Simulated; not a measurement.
Input

```
crystal:
  lattice:
    - [3.263, 0.0, 0.0]
    - [0.0, 3.263, 0.0]
    - [0.0, 0.0, 3.263]
  atoms:
    - { symbol: Os, position: [0.0, 0.0, 0.0] }
    - { symbol: Zr, position: [0.5, 0.5, 0.5] }
hamiltonian:
  xc: pbesol
  pseudopotentials: { kind: paw }
kpoints:
  mp_grid: { grid: [5, 5, 5] }
  band_path:
    path:
      - [[0.0, 0.0, 0.0], [0.0, 0.5, 0.0], [0.5, 0.5, 0.0], [0.0, 0.0, 0.0], [0.5, 0.5, 0.5], [0.0, 0.5, 0.0]]
      - [[0.5, 0.5, 0.0], [0.5, 0.5, 0.5]]
    npoints: 14
scf:
  occupations: { method: fermi_dirac, width: 0.05 }
  n_extra_bands: 6
output:
  forces: true
  stress: true
  eigenvalues: true
  fatbands: false
  write_density: true
  write_potential: true
  elf: true
  volumetric_format: npy
```

Run with:

```sh
dft run input.yaml --threads 2 --pin off --max-ram 5632MiB --backend cpu --events-out ev --progress --plain --runs-dir out
```

Below, planes, directions and counts refer to the conventional cell (a = 3.26 Å, b = 3.26 Å, c = 3.26 Å, α = 90.00°, β = 90.00°, γ = 90.00°).

Space group Pm-3m; computed pressure about −4 GPa in this cell.

The calculation used an electronic-structure code, Kohn-Sham DFT of a periodic cell, PBEsol, built-in PAW.

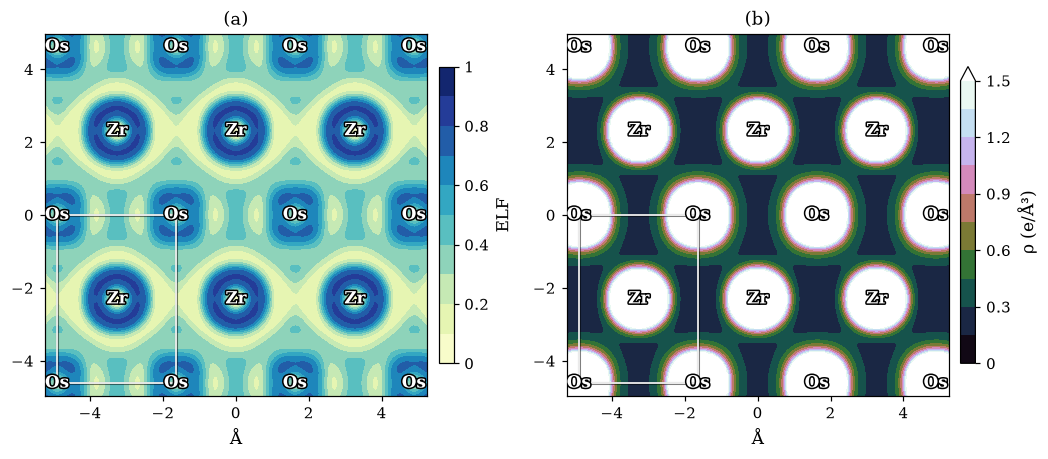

ZrOs. (a) electron localisation function; (b) valence electron density on the (101) plane of the conventional cell.

**What does the map show?**

- Atoms in the plane: Os and Zr.
- Zr–Os (2.83 Å): ρ at the midpoint is about 0.33 e/Å³; the ELF is about 0.30 at the midpoint (no localised pair shows between them).
- Between the atoms the lowest density in this plane is 0.16 e/Å³.
- The features right at Os and Zr lie inside the PAW spheres, where the map follows smoothed inner orbitals and isn't to be read closely.

**Metal or insulator at this level of theory?**

It is gapless in this calculation (a metal or semimetal).

The PBEsol band structure behind this (2 atoms in its input) needed 1.7 s of wall time on 2 threads of Arm Neoverse N1, with a peak memory of 0.3 GiB. The host was shared with other jobs. The program was a development build.
